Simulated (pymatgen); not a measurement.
# X-ray powder lines of K₂TiF₆

K₂TiF₆ in the trigonal space group P3̄m1, a = 5.715 Å and c = 4.656 Å. This is a computed pattern, not a measured one: kinematic X-ray intensities for Co Kα₁ radiation (1.7890 Å) from 10° to 85°, with B factors of 1.3 to 1.4 Å² and neutral spherical atoms. Lines under 1 % of the strongest are left out.

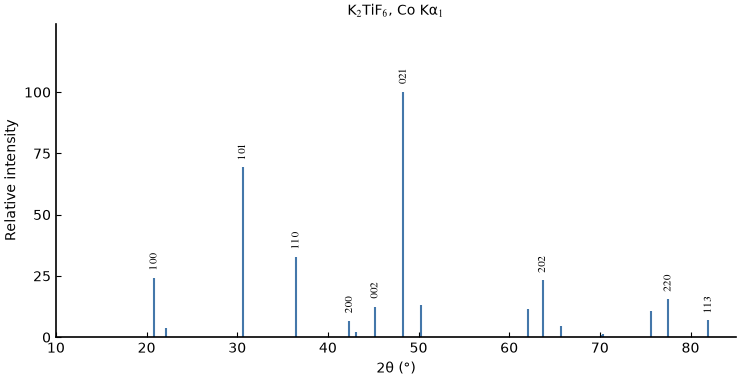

The strongest line is (021) at 2θ = 48.33°, which by Bragg's law belongs to a spacing of 2.185 Å. The next strongest, (101) at 30.59°, reaches 69 % of it. Five lines reach a fifth of the strongest: (100), (101), (110), (021) and (202). Towards low angles the pattern ends with (100) at 20.82°, from planes 4.949 Å apart. Beyond 55° no line exceeds 24 %; atomic scattering factors for X-rays fall with angle.

The nine strongest lines:

| 2θ (°) | d (Å) | hkl | planes | relative intensity |
| --- | --- | --- | --- | --- |
| 20.82 | 4.949 | 100 | 6 | 24 |
| 30.59 | 3.391 | 101 | 12 | 69 |
| 36.48 | 2.857 | 110 | 6 | 33 |
| 45.19 | 2.328 | 002 | 2 | 12 |
| 48.33 | 2.185 | 021 | 12 | 100 |
| 50.25 | 2.107 | 012 | 12 | 13 |
| 62.04 | 1.736 | 211 | 24 | 11 |
| 63.68 | 1.696 | 202 | 12 | 23 |
| 77.52 | 1.429 | 220 | 6 | 15 |

Measured cost: 1.4 s on 1 thread of Arm Neoverse V2, shared host (pymatgen, X-ray powder pattern, K2TiF6).
